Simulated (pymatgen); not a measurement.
# X-ray powder lines of BaFeF₄

BaFeF₄, orthorhombic, space group Cmc2₁ (No. 36), with a = 4.240 Å, b = 14.873 Å and c = 5.834 Å. What is shown is a simulation from the crystal structure: Mo Kα radiation (0.7107 Å), from 2° to 19°, kinematic theory, the atoms at rest. Lines under 0.5 % of the strongest are left out.

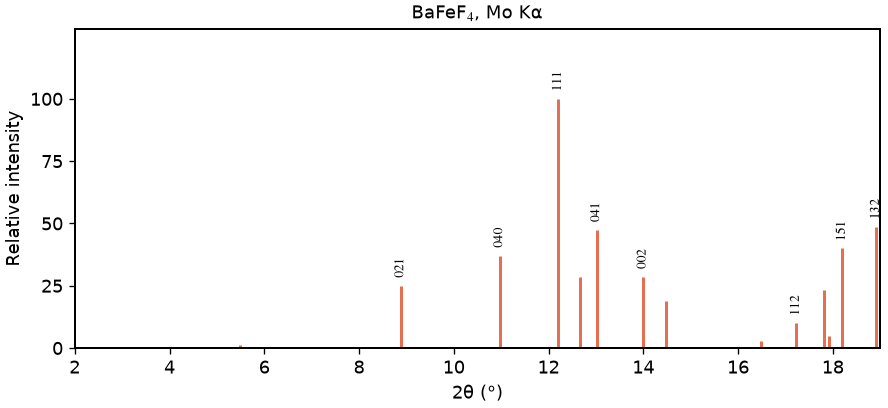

The strongest line is (111) at 2θ = 12.21°, which by Bragg's law belongs to a spacing of 3.342 Å. The next strongest, (132) at 18.92°, reaches 49 % of it. h + k is even for every line, because the cell is C-centred. The first line, (020) at 5.48°, comes from the widest-spaced planes that reflect noticeably, 7.436 Å apart.

Cost of the run (pymatgen, X-ray powder pattern, BaFeF4): 1.3 s of wall time on 1 thread of Arm Neoverse V2, shared host.
